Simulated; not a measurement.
# LuCuS₂ seen along its three axes

LuCuS₂ (space group P3m1, No. 156), a = 3.757 Å and c = 5.922 Å. This is the relaxed structure, by LDA.

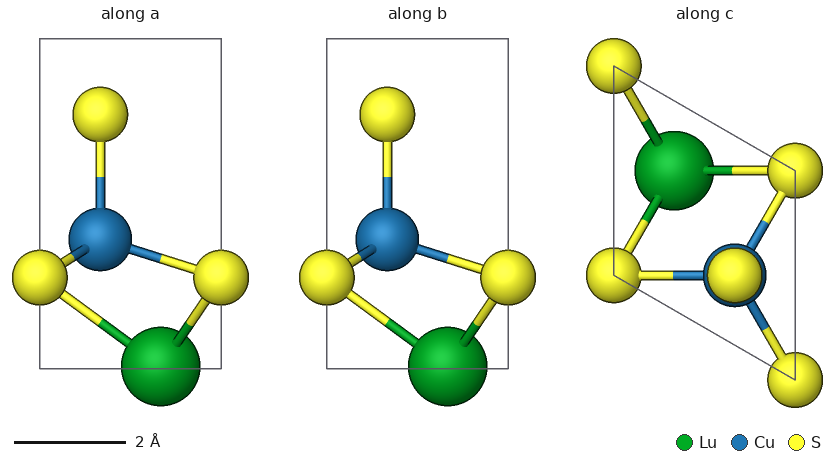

Down c the outline of the cell is a rhombus with angles of 60° and 120°, 3.76 Å on a side. The other two views show the cell's height c = 5.92 Å.

Atoms that lie behind one another merge in such a view: the 7 balls drawn show at 5 places down a, 5 places down b and 6 places down c.

The run says nothing on whether this crystal structure is the stable one.

Cost of the run (cell relaxation, LDA, LuCuS2, 4 atoms, k-mesh 8×8×5, cutoff 420 eV): 45 s of wall time on 1 thread of Intel Xeon 6975P-C (Granite Rapids), shared host.
